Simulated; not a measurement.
System: KBr (Fm-3m), space group Fm-3m.

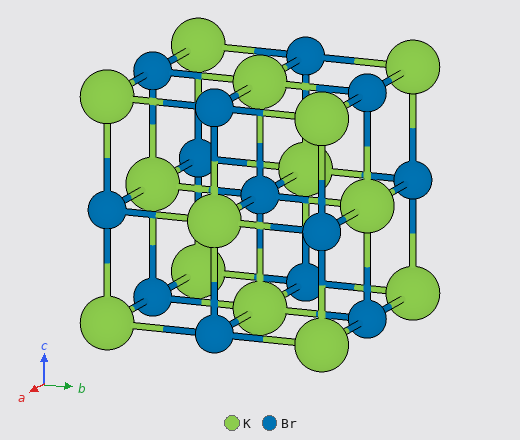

The structure (potassium green, bromine blue). Some periodic images of atoms are drawn too.

```yaml
crystal:
  lattice:
    - [0.00000, 3.18518, 3.18518]
    - [3.18518, 0.00000, 3.18518]
    - [3.18518, 3.18518, 0.00000]
  atoms:
    - { symbol: K, position: [0.00000, 0.00000, 0.00000] }
    - { symbol: Br, position: [0.50000, 0.50000, 0.50000] }
```

Computed with an electronic-structure code: DFT LDA, scalar-relativistic, plane waves, norm-conserving pseudopotentials. Settings: cutoff 979.61 eV, 8×8×8 k-mesh, fixed occupations, PAW set nc.

Q: Give the static dielectric tensor (ions relaxed, fixed cell) at this level of theory.

Cubic symmetry reduces a second-rank tensor to one number. Polar modes add to the electronic screening, so the static value lies above ε∞ (2.76 on average), here by 2.09. The static dielectric tensor (ions relaxed, fixed cell) is isotropic, 4.85.

Static dielectric tensor (ions relaxed, fixed cell):

```
4.85 0.00 0.00
0.00 4.85 0.00
0.00 0.00 4.85
```

The run (DFPT phonons and Raman tensors, LDA, KBr, 2 atoms, k-mesh 8×8×8, cutoff 979.6 eV) took 73 s on 4 threads of Arm Neoverse V2, shared host.

[Logs are printed without paths, hosts, clocks, repeated set-up lines and the standing remarks that a program may print on its own settings, such as how far it seeks lower states.]

[Hosts, paths, dates, database ids (printed as entryN), source tags and the programs' standing remarks are cut or masked in the printed files.]
